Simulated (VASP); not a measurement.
# Electronic density of states of PbS

PbS (space group Cmcm, No. 63), a = 4.153 Å, b = 11.893 Å and c = 4.262 Å. Computed with SCAN in VASP (9 × 8 × 9 k-points). The cell was relaxed with SCAN. Zero is the top of the valence band.

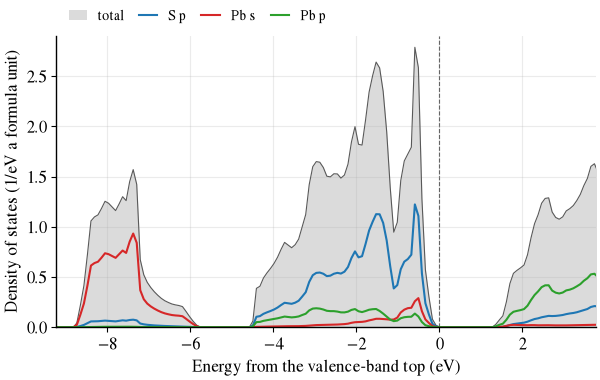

On the mesh of the run the filled and the empty states are 1.27 eV apart. From about −4.5 eV up to zero the filled states follow one another without a break and hold 6 electrons a formula unit; taken together they are mainly S p (about 40 %). The next group, from −8.7 to −5.9 eV, holds 2 electrons: mostly Pb s (about 60 %). The run's other 12 electrons a formula unit lie deeper. Gaps from SCAN tend to be too small. Shares are parts of the total, and like the curves by orbital they count only what lies inside spheres round the atoms. The run leaves out spin–orbit coupling, which for Pb splits and shifts bands noticeably. PbS usually takes another structure.

Cost of the run (VASP, SCF and DOS, SCAN, PbS, 4 atoms, k-mesh 9×8×9, cutoff 400 eV): 2.6 min of wall time on 4 MPI ranks of Intel Xeon 6975P-C (Granite Rapids), shared host.
